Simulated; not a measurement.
# Direct or indirect: GeI2 sheet (P-3m1)

```
I Ge
1.0
     4.30557    0.00000    0.00000
    -2.15279    3.72873    0.00000
     0.00000    0.00000   18.47000
I Ge
2 1
Direct
  0.33333 0.66667 0.40595
  0.66667 0.33333 0.59405
  0.00000 0.00000 0.50000
```

Method: PBE, independent particles, without spin-orbit coupling, line width 0.1 eV (Gaussian). The band structure gives a fundamental gap of 2.09 eV. The spectrum of vertical transitions near the edge:

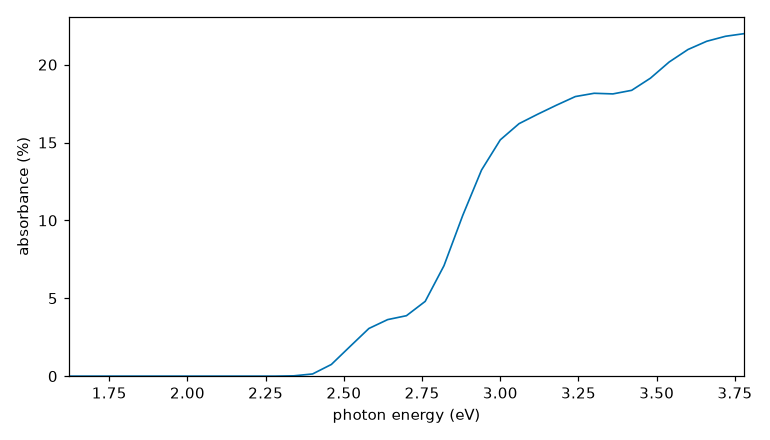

(1) Is the gap direct or indirect, and about where do vertical transitions set in?

Results:

(1) Indirect, by the band path, whose least direct gap is 2.54 eV. The curves fit this: they stay near zero above 2.09 eV and rise only from about 2.5 eV, though a forbidden direct transition would look alike. Lines are broadened by 0.1 eV, which spreads the edge, and phonons, which would give weak absorption from the fundamental gap up, are left out.

Note: cells built here by substitution need not match a known phase.

Run times and hardware (PBE, GeI2, 3 atoms, k-mesh 7×7×1, cutoff 420 eV), all on 4 threads of Intel Xeon Platinum 8375C at 2.90GHz (Ice Lake), shared host:

| run | dense mesh | wall time |
| --- | --- | --- |
| cell relaxation | – | 5.6 s |
| SCF and bands | – | 4.3 s |
| SCF and optical response | 15×15×1 | 27 s |

[Logs are printed without paths, hosts, clocks, repeated set-up lines and the standing remarks that a program may print on its own settings, such as how far it seeks lower states.]
